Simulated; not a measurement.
# TmAuN2: a trial structure relaxed, part 2 of 3

The task: take a trial cell of TmAuN2 to zero force and stress.

DFT PBE, scalar-relativistic, plane waves, PAW; 4f electrons in the core of a trivalent norm-conserving potential. The steps go on from the part before.

**4. Rough relaxation on the coarse mesh**

Input file input.yaml:

```yaml
crystal:
  lattice:
    - [3.62235154, 0.0, 0.0]
    - [-1.81117577, 3.13704846, 0.0]
    - [0.0, 0.0, 4.75305991]
  atoms:
    - { symbol: Tm, position: [0.66666667, 0.33333333, 0.5] }
    - { symbol: Au, position: [0.33333333, 0.66666667, 0.0] }
    - { symbol: "N", position: [0.0, 0.0, 0.74681759] }
    - { symbol: "N", position: [0.0, 0.0, 0.25318241] }
basis:
  ecutwfc: 690
kpoints:
  mp_grid: { grid: [6, 6, 4] }
hamiltonian:
  xc: pbe
  pseudopotentials:
    kind: paw
    paw: { Tm: "pseudopotentials/pbe/nc/lanthanide_3plus/Tm.nc.paw" }
scf:
  occupations: { method: gaussian, width: 0.1 }
  lower_state_search: "off"
output:
  forces: true
  stress: true
  eigenvalues: true
relax:
  adjacent_minimum: "off"
  f_tol: 0.04
  max_steps: 70
  cell: { stress_tol: 0.4 }
```

Run with:

```console
> dft run input.yaml --threads 1 --pin off --max-ram 2560MiB --backend cpu --events-out ev --progress --plain --runs-dir out
```

The program printed:

```text
Warning: RAYON_NUM_THREADS=1 ignored (pool sized by the plan → 1); use --threads N
Tm: read from a norm-conserving record beside PAW files; such a site has no one-centre terms, and under a hybrid no exact exchange with its core (scaled_semilocal), whatever hamiltonian.pseudopotentials.frozen_core_exchange says
Engine: dft, aarch64-unknown-linux-gnu
Pseudopotentials: kind: paw
Pseudopotential: Tm, nc, valence charge 11, recommended cutoff 680.284656 eV (normal), <dir>
Pseudopotential: Au, paw, valence charge 19, recommended cutoff 420 eV (normal), Au.paw
Pseudopotential: N, paw, valence charge 5, recommended cutoff 420 eV (normal), N.paw
Functional definition: PBE
  parameter kappa = 0.804
  parameter beta = 0.06672455060314922
  exchange = pbe_x(kappa = kappa, mu = beta*pi^2/3)
  correlation = pbe_c(beta = beta)
Crystal: 4 atoms, lattice volume = 54.011 Å³
Basis set: ecut = 690 eV, 2235 PW (Γ), exchange–correlation on 64×64×90 points (8 copies of the dense FFT grid, shifted against one another)
Bands: 24, of which v1, the nominal top of the filled ones, is band 20 counted from 1 (19 counted from 0)
Symmetry: 12 space group operations
Space group: P-6m2 (ITA 187), of the structure as read, at distance tolerance 3.8e-5 Å
k-points: 21 of 144 (time reversal used)
Non-local potential: Tm, projectors of the file, l = 0: 2, l = 1: 2, l = 2: 2, l = 3: 1
Non-local potential: Au, projectors of the file, l = 0: 3, l = 1: 2, l = 2: 2, l = 3: 1
Non-local potential: N, projectors of the file, l = 0: 2, l = 1: 2, l = 2: 1
PAW form: soft (Blöchl's): semilocal exchange-correlation on the pseudo side does not see the compensation charge
PAW one-centre angular grid: Au, 590 points (default); XC on 64 Gauss nodes
PAW one-centre angular grid: N, 110 points (default); XC on 64 Gauss nodes
Initial density: superposition of atomic densities (chi_scale 0.1, normalization cell, long waves kept (reshape's long-wave potential 0.00 eV rms))
Initial wavefunctions: pseudopotential atomic-orbital guess
Functional: x = pbe(κ = 0.804, μ = 0.2195149727645171), c = pbe(β = 0.06672455060314922)
SCF iter   1: F=—  HF=-15171.275819 eV  |F-HF|=—  |Δ(HF+E_count)|=         —  Δρ=2.16e-1  dr2=5.93e1  ethr=3.10e-3  ⟨swp⟩=4.5  Hψ=1798  notcnv=0
preconditioner: auto → Kerker (q_TF=auto, 2.595 Å⁻¹)  [metal: Δε(μ)=0.041 eV  Ē_g=7.212 eV  σ=0.100 eV  W_gap=0.23  n_scr=20 (ndim 8)  ℏωp=24.8 eV  f_vac=0.000  D(μ)=5.15/eV (n_scr^D=60)]
SCF iter   2: F=—  HF=-15166.730260 eV  |F-HF|=—  |Δ(HF+E_count)|=    4.55e0  Δρ=1.06e-1  dr2=1.48e1  ethr=3.10e-3  ⟨swp⟩=3.0  Hψ=1037  notcnv=0
SCF iter   3: F=—  HF=-15164.725582 eV  |F-HF|=—  |Δ(HF+E_count)|=    2.00e0  Δρ=3.81e-2  dr2=2.09e0  ethr=3.10e-3  ⟨swp⟩=2.8  Hψ=945  notcnv=0  defer=2
SCF iter   4: F=—  HF=-15164.354653 eV  |F-HF|=—  |Δ(HF+E_count)|=   3.71e-1  Δρ=1.54e-2  dr2=2.89e-1  ethr=3.10e-3  ⟨swp⟩=2.0  Hψ=732  notcnv=0  defer=2
SCF iter   5: F=—  HF=-15164.292731 eV  |F-HF|=—  |Δ(HF+E_count)|=   6.19e-2  Δρ=3.95e-3  dr2=1.81e-2  ethr=7.22e-4  ⟨swp⟩=2.2  Hψ=724  notcnv=0  defer=2
SCF iter   6: F=—  HF=-15164.289766 eV  |F-HF|=—  |Δ(HF+E_count)|=   2.96e-3  Δρ=1.35e-3  dr2=2.23e-3  ethr=4.53e-5  ⟨swp⟩=1.6  Hψ=670  notcnv=0  defer=1
SCF iter   7: F=—  HF=-15164.289420 eV  |F-HF|=—  |Δ(HF+E_count)|=   3.47e-4  Δρ=3.52e-4  dr2=1.43e-4  ethr=5.58e-6  ⟨swp⟩=2.1  Hψ=664  notcnv=0  defer=1
SCF iter   8: F=—  HF=-15164.289413 eV  |F-HF|=—  |Δ(HF+E_count)|=   6.51e-6  Δρ=7.18e-5  dr2=4.04e-6  ethr=3.57e-7  ⟨swp⟩=2.0  Hψ=693  notcnv=0  defer=1
SCF iter   9: F=—  HF=-15164.289409 eV  |F-HF|=—  |Δ(HF+E_count)|=   3.90e-6  Δρ=1.76e-5  dr2=1.85e-7  ethr=1.01e-8  ⟨swp⟩=2.0  Hψ=732  notcnv=0  defer=1
SCF iter  10: F=-15164.289409 eV  HF=-15164.289409 eV  |F-HF|=4.71e-10  |Δ(HF+E_count)|=   6.18e-8  Δρ=3.70e-6  dr2=6.28e-9  ethr=2.50e-10  ⟨swp⟩=5.4  Hψ=2237  notcnv=0
SCF 1 converged in 10 iterations: F = -15164.289409 eV  dr2 = 6.28e-9
relax step   1: F+E_penalty+E_count = -15164.28940932 eV  Δ(F+E_penalty+E_count) = +0.000e0 eV  max|allowed force component| = 1.395e0 eV/Å  Δτ_max = 0.0000 Å  P = -0.265 GPa  Ω = 54.011 Å³  (10 SCF iters, dr2 threshold 1.00e-7 eV, accepted)
Crystal: 4 atoms, lattice volume = 54.211 Å³
Initial density: handed on by an earlier stage of this run
Initial wavefunctions: those handed on with the density
iter 1 solved again at ethr=1.28e-4 eV; its pass at ethr=3.10e-3 eV (dr2=5.11e-2 eV) is discarded
SCF iter   1: F=—  HF=-15164.562639 eV  |F-HF|=—  |Δ(HF+E_count)|=         —  Δρ=1.71e-2  dr2=5.19e-2  ethr=1.28e-4  ⟨swp⟩=1.0  Hψ=2654  notcnv=0
preconditioner: auto → Kerker (q_TF=auto, 2.594 Å⁻¹)  [metal: Δε(μ)=0.095 eV  Ē_g=11.959 eV  σ=0.100 eV  W_gap=0.48  n_scr=22 (ndim 8)  ℏωp=27.6 eV  f_vac=0.000  D(μ)=3.21/eV (n_scr^D=34)]
SCF iter   2: F=—  HF=-15164.559476 eV  |F-HF|=—  |Δ(HF+E_count)|=   3.16e-3  Δρ=8.78e-3  dr2=1.48e-2  ethr=1.28e-4  ⟨swp⟩=1.0  Hψ=504  notcnv=0
SCF iter   3: F=—  HF=-15164.559515 eV  |F-HF|=—  |Δ(HF+E_count)|=   3.86e-5  Δρ=1.07e-3  dr2=7.95e-4  ethr=3.71e-5  ⟨swp⟩=2.1  Hψ=688  notcnv=0
SCF iter   4: F=—  HF=-15164.559509 eV  |F-HF|=—  |Δ(HF+E_count)|=   5.70e-6  Δρ=2.22e-4  dr2=4.03e-5  ethr=1.99e-6  ⟨swp⟩=2.5  Hψ=759  notcnv=0
SCF iter   5: F=—  HF=-15164.559528 eV  |F-HF|=—  |Δ(HF+E_count)|=   1.85e-5  Δρ=5.91e-5  dr2=1.69e-6  ethr=1.01e-7  ⟨swp⟩=2.1  Hψ=767  notcnv=0
SCF iter   6: F=-15164.559528 eV  HF=-15164.559528 eV  |F-HF|=4.48e-8  |Δ(HF+E_count)|=   7.00e-7  Δρ=1.66e-5  dr2=1.74e-7  ethr=1.00e-9  ⟨swp⟩=5.2  Hψ=2126  notcnv=0
SCF 2 converged in 6 iterations: F = -15164.559528 eV  dr2 = 1.74e-7
relax step   2: F+E_penalty+E_count = -15164.55952832 eV  Δ(F+E_penalty+E_count) = -2.701e-1 eV  max|allowed force component| = 8.263e-1 eV/Å  Δτ_max = 0.1105 Å  P = +0.904 GPa  Ω = 54.211 Å³  energy of the carried Pulay correction = -2.348e-4 eV  (6 SCF iters, dr2 threshold 4.00e-7 eV, accepted)
Crystal: 4 atoms, lattice volume = 56.836 Å³
Basis set: ecut = 690 eV, 2307 PW (Γ), exchange–correlation on 64×64×90 points (8 copies of the dense FFT grid, shifted against one another)
iter 1 solved again at ethr=1.02e-3 eV; its pass at ethr=3.10e-3 eV (dr2=4.07e-1 eV) is discarded
SCF iter   1: F=—  HF=-15164.937603 eV  |F-HF|=—  |Δ(HF+E_count)|=         —  Δρ=3.40e-2  dr2=4.09e-1  ethr=1.02e-3  ⟨swp⟩=1.0  Hψ=2683  notcnv=0
preconditioner: auto → Resta (q_TF=auto, 2.573 Å⁻¹)  ε∞=6.0  [insulator: Δε(μ)=0.332 eV  Ē_g=12.013 eV  σ=0.100 eV  W_gap=0.77  n_scr=22 (ndim 8)  ℏωp=27.0 eV  f_vac=0.000  D(μ)=1.35/eV (n_scr^D=8)  ε∞_Penn≈6.0]
SCF iter   2: F=—  HF=-15164.890771 eV  |F-HF|=—  |Δ(HF+E_count)|=   4.68e-2  Δρ=1.70e-2  dr2=7.50e-2  ethr=1.02e-3  ⟨swp⟩=2.0  Hψ=594  notcnv=0
SCF iter   3: F=—  HF=-15164.887790 eV  |F-HF|=—  |Δ(HF+E_count)|=   2.98e-3  Δρ=2.83e-3  dr2=1.69e-3  ethr=1.88e-4  ⟨swp⟩=2.2  Hψ=811  notcnv=0
SCF iter   4: F=—  HF=-15164.888280 eV  |F-HF|=—  |Δ(HF+E_count)|=   4.90e-4  Δρ=3.99e-4  dr2=8.56e-5  ethr=4.24e-6  ⟨swp⟩=2.3  Hψ=875  notcnv=0
SCF iter   5: F=—  HF=-15164.888307 eV  |F-HF|=—  |Δ(HF+E_count)|=   2.64e-5  Δρ=1.17e-4  dr2=9.68e-6  ethr=2.14e-7  ⟨swp⟩=2.0  Hψ=707  notcnv=0
SCF iter   6: F=—  HF=-15164.888307 eV  |F-HF|=—  |Δ(HF+E_count)|=   4.72e-7  Δρ=2.31e-5  dr2=4.59e-7  ethr=2.42e-8  ⟨swp⟩=2.0  Hψ=743  notcnv=0
SCF iter   7: F=-15164.888307 eV  HF=-15164.888307 eV  |F-HF|=1.32e-8  |Δ(HF+E_count)|=   1.74e-7  Δρ=7.09e-6  dr2=3.97e-8  ethr=1.00e-9  ⟨swp⟩=5.2  Hψ=1948  notcnv=0
SCF 3 converged in 7 iterations: F = -15164.888307 eV  dr2 = 3.97e-8
relax step   3: F+E_penalty+E_count = -15164.88830717 eV  Δ(F+E_penalty+E_count) = -3.288e-1 eV  max|allowed force component| = 7.359e-1 eV/Å  Δτ_max = 0.1868 Å  P = +0.442 GPa  Ω = 56.836 Å³  energy of the carried Pulay correction = -3.244e-3 eV  (7 SCF iters, dr2 threshold 4.00e-7 eV, accepted)
[... from here on, the SCF cycles and remarks between the steps are left out ...]
relax step   4: F+E_penalty+E_count = -15165.03120451 eV  Δ(F+E_penalty+E_count) = -1.429e-1 eV  max|allowed force component| = 7.471e-1 eV/Å  Δτ_max = 0.1969 Å  P = +5.365 GPa  Ω = 59.012 Å³  energy of the carried Pulay correction = -5.634e-3 eV  (9 SCF iters, dr2 threshold 4.00e-7 eV, accepted)
relax step   5: F+E_penalty+E_count = -15165.10206707 eV  Δ(F+E_penalty+E_count) = -7.086e-2 eV  max|allowed force component| = 6.313e-1 eV/Å  Δτ_max = 0.0334 Å  P = -4.583 GPa  Ω = 62.499 Å³  energy of the carried Pulay correction = -9.278e-3 eV  (8 SCF iters, dr2 threshold 4.00e-7 eV, accepted)
relax step   6: F+E_penalty+E_count = -15165.17791439 eV  Δ(F+E_penalty+E_count) = -7.585e-2 eV  max|allowed force component| = 6.765e-1 eV/Å  Δτ_max = 0.0155 Å  P = -1.940 GPa  Ω = 60.118 Å³  energy of the carried Pulay correction = -6.814e-3 eV  (7 SCF iters, dr2 threshold 4.00e-7 eV, accepted)
relax step   7: F+E_penalty+E_count = -15165.26642372 eV  Δ(F+E_penalty+E_count) = -8.851e-2 eV  max|allowed force component| = 1.764e0 eV/Å  Δτ_max = 0.0574 Å  P = +4.499 GPa  Ω = 59.714 Å³  energy of the carried Pulay correction = -6.385e-3 eV  (8 SCF iters, dr2 threshold 4.00e-7 eV, accepted)
relax step   8: F+E_penalty+E_count = -15165.30757802 eV  Δ(F+E_penalty+E_count) = -4.115e-2 eV  max|allowed force component| = 6.548e-1 eV/Å  Δτ_max = 0.0791 Å  P = +2.748 GPa  Ω = 57.129 Å³  energy of the carried Pulay correction = -3.572e-3 eV  (8 SCF iters, dr2 threshold 4.00e-7 eV, accepted)
relax step   9: F+E_penalty+E_count = -15165.34814327 eV  Δ(F+E_penalty+E_count) = -4.057e-2 eV  max|allowed force component| = 1.201e-1 eV/Å  Δτ_max = 0.0255 Å  P = -0.344 GPa  Ω = 59.605 Å³  energy of the carried Pulay correction = -6.269e-3 eV  (8 SCF iters, dr2 threshold 4.00e-7 eV, accepted)
relax step  10: F+E_penalty+E_count = -15165.34862258 eV  Δ(F+E_penalty+E_count) = -4.793e-4 eV  max|allowed force component| = 3.371e-2 eV/Å  Δτ_max = 0.0039 Å  P = +0.047 GPa  Ω = 59.579 Å³  energy of the carried Pulay correction = -6.242e-3 eV  (5 SCF iters, dr2 threshold 4.00e-7 eV, accepted)
relax step  11: F+E_penalty+E_count = -15165.37704056 eV  Δ(F+E_penalty+E_count) = -2.842e-2 eV  max|allowed force component| = 3.399e-2 eV/Å  Δτ_max = 0.0000 Å  P = +0.580 GPa  Ω = 59.579 Å³  stress off target by 7.90e-1 GPa  SCF on the basis re-selected at this cell (its energy is not comparable with the rows above)  (7 SCF iters)
relax step  12: F+E_penalty+E_count = -15165.37691858 eV  Δ(F+E_penalty+E_count) = +1.220e-4 eV  max|allowed force component| = 1.490e-1 eV/Å  Δτ_max = 0.0041 Å  P = +0.447 GPa  Ω = 59.592 Å³  energy of the carried Pulay correction = -1.347e-5 eV  (6 SCF iters, dr2 threshold 4.00e-7 eV, rejected (line search))
relax step  13: F+E_penalty+E_count = -15165.37779442 eV  Δ(F+E_penalty+E_count) = -7.539e-4 eV  max|allowed force component| = 3.252e-2 eV/Å  Δτ_max = 0.0016 Å  P = -0.188 GPa  Ω = 59.950 Å³  energy of the carried Pulay correction = -4.081e-4 eV  (7 SCF iters, accepted)
iter 1 solved again at ethr=9.67e-8 eV; its pass at ethr=3.10e-3 eV (dr2=3.87e-5 eV) is discarded
SCF iter   1: F=—  HF=-15165.378044 eV  |F-HF|=—  |Δ(HF+E_count)|=         —  Δρ=1.56e-4  dr2=2.19e-7  ethr=9.67e-8  ⟨swp⟩=3.7  Hψ=3250  notcnv=0
preconditioner: auto → Kerker (q_TF=auto, 2.550 Å⁻¹)  [metal: Δε(μ)=0.082 eV  Ē_g=12.617 eV  σ=0.100 eV  W_gap=0.41  n_scr=20 (ndim 8)  ℏωp=26.3 eV  f_vac=0.000  D(μ)=1.91/eV (n_scr^D=20)]
SCF iter   2: F=—  HF=-15165.378176 eV  |F-HF|=—  |Δ(HF+E_count)|=   1.32e-4  Δρ=7.88e-5  dr2=5.67e-8  ethr=5.48e-10  ⟨swp⟩=2.0  Hψ=804  notcnv=0
SCF iter   3: F=-15165.378220 eV  HF=-15165.378220 eV  |F-HF|=6.21e-9  |Δ(HF+E_count)|=   4.42e-5  Δρ=1.78e-6  dr2=1.14e-9  ethr=6.40e-12  ⟨swp⟩=4.7  Hψ=2542  notcnv=0
SCF 14 converged in 3 iterations: F = -15165.378220 eV  dr2 = 1.14e-9
relax step  14: F+E_penalty+E_count = -15165.37822022 eV  Δ(F+E_penalty+E_count) = -4.258e-4 eV  max|allowed force component| = 3.254e-2 eV/Å  Δτ_max = 0.0000 Å  P = -0.187 GPa  Ω = 59.950 Å³  stress off target by 2.32e-1 GPa  SCF on the basis re-selected at this cell (its energy is not comparable with the rows above)  (3 SCF iters)
basis re-selected at this cell: Δ(F+E_penalty+E_count) = -4.258e-4 eV, ΔP = +0.002 GPa vs the last step (what re-selecting the basis moved, of the pressure what is left beyond the Pulay correction that the steps carried, after the strain that the cell walked since its last selection, with what the two solves' SCF thresholds leave and, on support functions, any second-order correction that the steps lacked; it is no measure of the basis error at this ecutwfc). This SCF's stress stands 2.32e-1 GPa from its target on what of the cell is left free (relax.cell.stress_tol is 4.00e-1 GPa) and its largest allowed force component is 3.25e-2 eV/Å (relax.f_tol is 4.00e-2 eV/Å): within both
SCF converged after 3 iterations
Free energy (F): -15165.378220 eV
Harris-Foulkes:  -15165.378220 eV  (|F-HF|=6.21e-9)
Internal energy: -15165.368679 eV  (E = F + TS)
E sigma→0 (E₀):  -15165.373450 eV
Entropy (-TS):   -0.009541 eV (-2.385 meV/atom)
Fermi energy:    13.064819 eV
--- Per-component energies (eV) ---
  E_band       = -429.730354
  E_kinetic    = 1177.599392
  E_local      = -3174.716851  (includes V_loc(G=0)·N_el)
  E_nonlocal   = 148.079130
  E_hartree    = 1228.818676
  E_xc         = -665.083305
  E_vxc        = -638.419157  (∫ρ·V_xc dr)
  E_paw        = -9960.590161  (= ΣΔE_a)
  E_vpaw       = -399.908536  (= ΣTr[D̂ρ^β])
  E_aug_tail   = 0.000051  (compensation charges beyond the density's cutoff)
  E_ewald      = -3919.475611
  E_smearing   = -0.009541  (= −TS)
  E_closure    = 0.000000  (closes the sum)
  Σ components = -15165.378220   (vs F -15165.378220, Δ=0.00e0)
--- Forces (eV/Å), atoms counted from 1 ---
  atom   1  Tm     0.00000000    -0.00000000     0.00000000
  atom   2  Au    -0.00000000     0.00000000    -0.00000000
  atom   3  N      0.00000000     0.00000000    -0.03254069
  atom   4  N      0.00000000    -0.00000000     0.03254069
  max |Σ_I F_I| component: 1.11e-16 eV/Å
--- Stress (GPa, compression-positive) ---
       -0.164063      -0.000000      -0.000000
        0.000000      -0.164063      -0.000000
        0.000000      -0.000000      -0.231644
  P = ⅓ Tr σ = -0.1866 GPa (-1.866 kbar)
--- Band table (eV; the first three rows and the last of 21) ---
  k-point 0: bands = ["-92.0707", "-43.6076", "-43.4654", "-43.4654", "-39.5789", "-12.4686", "-12.4686", "-12.3099", "-7.9981", "3.1503", "5.3672", "6.0636", "6.0636", "8.5907", "9.1518", "9.1518", "9.6176", "9.6176", "11.7965", "12.9060", "12.9060", "16.0217", "18.3034", "18.3034"]
  k-point 1: bands = ["-92.0707", "-43.6080", "-43.4654", "-43.4654", "-39.5783", "-12.4673", "-12.4673", "-12.3316", "-7.9718", "2.5017", "6.0518", "6.0518", "6.6089", "8.9003", "9.0756", "9.0756", "9.5757", "9.5757", "11.7938", "13.1961", "13.1961", "15.0806", "17.3326", "17.3326"]
  k-point 2: bands = ["-92.0707", "-43.6083", "-43.4654", "-43.4654", "-39.5777", "-12.4660", "-12.4660", "-12.3532", "-7.9453", "2.0860", "6.0469", "6.0469", "7.9296", "8.8388", "8.8388", "9.2136", "9.7473", "9.7473", "11.6219", "13.4216", "13.4216", "13.6460", "16.7312", "16.7312"]
  k-point 20: bands = ["-92.0707", "-43.6078", "-43.4667", "-43.4667", "-39.5721", "-12.9011", "-12.5759", "-12.3137", "-7.2408", "2.1508", "5.7588", "7.0011", "7.6886", "8.7374", "9.4559", "9.6615", "9.8472", "9.8998", "10.3285", "12.0573", "13.2131", "16.1983", "16.3937", "17.6223"]
--- Relaxed structure (12 steps of the walk, 11 accepted, 2 SCFs on fresh bases) ---
  F+E_penalty+E_count = -15165.37822022 eV   max|allowed force component| = 3.254e-2 eV/Å   (the final SCF, on the basis selected at the relaxed cell)
  cell:  # Å, volume = 59.9501 Å³
    - [4.015502347151948, 4.3648507509491287e-17, 2.829909982131349e-33]
    - [-2.007751173575974, 3.4775270415896262, 9.292635554072007e-34]
    - [3.713259612131576e-33, 3.5518135420388985e-33, 4.293186682984487]
  atoms:
    - { symbol: Tm, position: [0.6666666666666666, 0.33333333333333326, 0.5] }
    - { symbol: Au, position: [0.33333333333333326, 0.6666666666666665, -2.9083533473051005e-18] }
    - { symbol: N, position: [2.7432320409104058e-34, 8.211321359820064e-34, 0.651882049957961] }
    - { symbol: N, position: [1.705014111079314e-33, 2.468512496020674e-33, 0.34811795004203905] }
```

Run time: 97 s. Hardware: 1 thread of Arm Neoverse V1, shared host; peak memory 0.32 GiB.

The steps of the relaxation:

```csv
step,E - E(step 1) (eV/cell),largest force component (eV/Å),pressure (GPa),volume (Å³)
1,0.0000,1.3953,-0.27,54.01
2,-0.2701,0.8263,0.90,54.21
3,-0.5989,0.7359,0.44,56.84
4,-0.7418,0.7471,5.36,59.01
5,-0.8127,0.6313,-4.58,62.50
6,-0.8885,0.6765,-1.94,60.12
7,-0.9770,1.7637,4.50,59.71
8,-1.0182,0.6548,2.75,57.13
9,-1.0587,0.1201,-0.34,59.60
10,-1.0592,0.0337,0.05,59.58
11,-1.0876,0.0340,0.58,59.58
12,-1.0875,0.1490,0.45,59.59
13,-1.0884,0.0325,-0.19,59.95
14,-1.0888,0.0325,-0.19,59.95
```

Step 1 is the start. Steps 11, 14 each repeat the geometry before them on a plane-wave basis chosen anew, so the energy can jump there without any move. Step 12 was tried and not accepted.

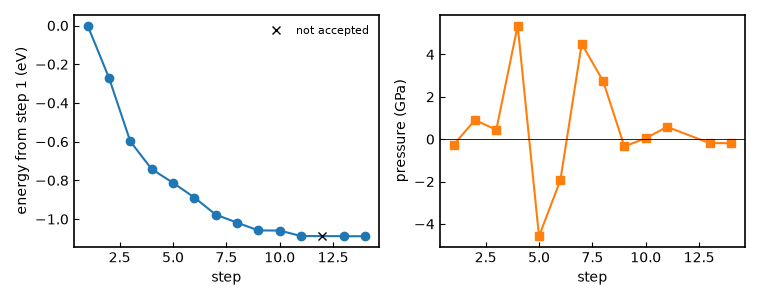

Energy and pressure along the relaxation.

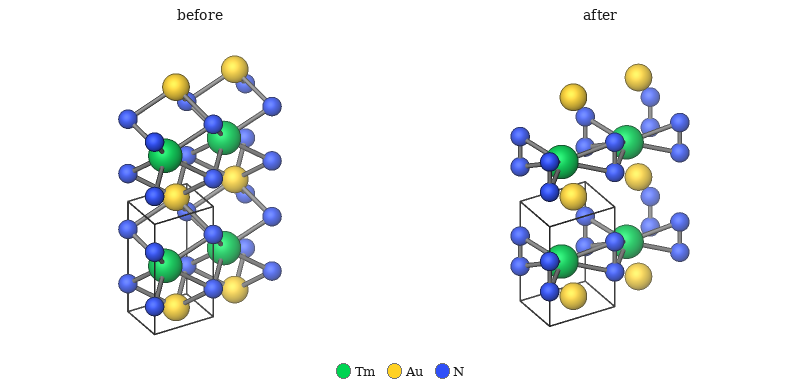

Before and after, at one scale.

|  | before | after | change |
| --- | --- | --- | --- |
| a (Å) | 3.622 | 4.016 | +10.9 % |
| b (Å) | 3.622 | 4.016 | +10.9 % |
| c (Å) | 4.753 | 4.293 | -9.7 % |
| volume (Å³/atom) | 13.50 | 14.99 | +11.0 % |
| shortest distance (Å) | 2.346 | 1.304 | -44.4 % |
| space group (0.01 Å) | P-6m2 | P-6m2 | same |

The run keeps the 12 symmetry operations of the start, so it could not have lowered the symmetry.

**5. Spin check on a coarse mesh**

Input file input.yaml:

```yaml
crystal:
  lattice:
    - [4.0155023472, 0.0, 0.0]
    - [-2.0077511736, 3.4775270416, 0.0]
    - [0.0, 0.0, 4.293186683]
  atoms:
    - { symbol: Tm, position: [0.6666666667, 0.3333333333, 0.5] }
    - { symbol: Au, position: [0.3333333333, 0.6666666667, 0.0], spin: 1.0 }
    - { symbol: "N", position: [0.0, 0.0, 0.65188205] }
    - { symbol: "N", position: [0.0, 0.0, 0.34811795] }
basis:
  ecutwfc: 690
kpoints:
  mp_grid: { grid: [6, 6, 4] }
hamiltonian:
  xc: pbe
  pseudopotentials:
    kind: paw
    paw: { Tm: "pseudopotentials/pbe/nc/lanthanide_3plus/Tm.nc.paw" }
scf:
  occupations: { method: gaussian, width: 0.1 }
  lower_state_search: "off"
output:
  forces: true
  stress: true
  eigenvalues: true
  populations: true
magnetization:
  spin_polarized: true
```

Run with:

```console
> dft run input.yaml --threads 1 --pin off --max-ram 2560MiB --backend cpu --events-out ev --progress --plain --runs-dir out
```

The program printed, cut to the lines that bear on the results:

```text
[...]
SCF converged after 16 iterations
Magnetization: 0.0000 μB (20.0000 up, 20.0000 down)
Absolute magnetization: 0.0000 μB (∫|ρ↑−ρ↓|, with the PAW one-centre terms)
Spin contamination: 0.0000 ħ² per cell (⟨S²⟩ above its minimum at these occupations)
[...]
       -0.000000      -0.164209       0.000000
        0.000000       0.000000      -0.231642
  P = ⅓ Tr σ = -0.1867 GPa (-1.867 kbar)
--- Band table (eV; the first three rows and the last of 42) ---
[... band rows left out ...]
[...]
--- Löwdin populations: 4 sites ---
  site symbol       q [e]    m [muB]
     0     Tm     10.4977     0.0000
     1     Au     18.6562     0.0000
     2      N      5.3281     0.0000
     3      N      5.3281     0.0000
  spilling = 0.004746 (of n_electrons = 40.000000)
```

Wall time 24 s (1 thread of Arm Neoverse V1, shared host); peak memory 0.38 GiB.

By site:

| atom | Löwdin electrons |
| --- | --- |
| Tm1 | 10.50 |
| Au2 | 18.66 |
| N3 | 5.33 |
| N4 | 5.33 |

The Löwdin counts miss 0.19 of the 40 electrons, which the atomic orbitals do not span, so they are no charges.

The same cell is solved with trial moments on Au. The largest site moment that stays is 0.00 μB and the cell's total 0.00 μB. The workflow keeps spin only above 0.25 μB on a site, so the next run goes without spin.

[end of part 2 of 3]
